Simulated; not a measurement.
# How the atoms sit in Al₂O₃

Al₂O₃, hexagonal, space group P6̄m2 (No. 187), a = 2.863 Å and c = 8.520 Å. This is the relaxed structure, by PBEsol.

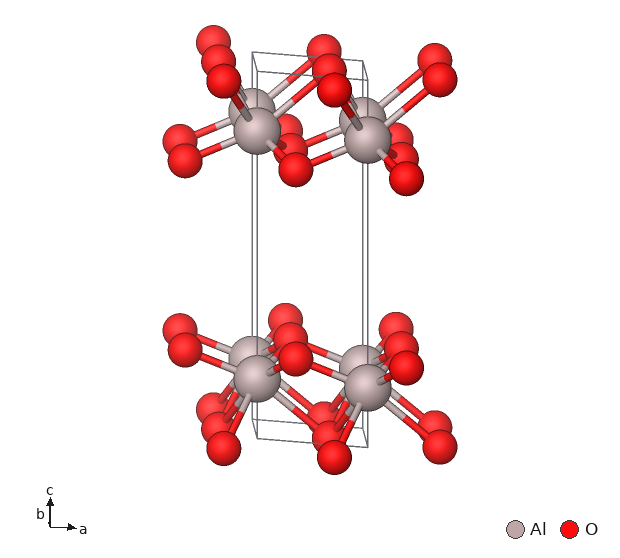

The frame is the conventional cell. Atoms beyond the cell are drawn where they complete the neighbours of those inside.

Around each Al lie six O, three at 1.79 Å and three at 2.16 Å. The bonds drawn link the atoms into layers; none run from one layer to the next.

With 1 formula unit in a cell of 60.5 Å³ the density is 2.80 g/cm³. Al₂O₃ normally takes another structure (R3̄c).

Measured cost: 29 s on 4 threads of Arm Neoverse V1, shared host (cell relaxation, PBEsol, Al2O3, 5 atoms, k-mesh 9×9×2, cutoff 600 eV).
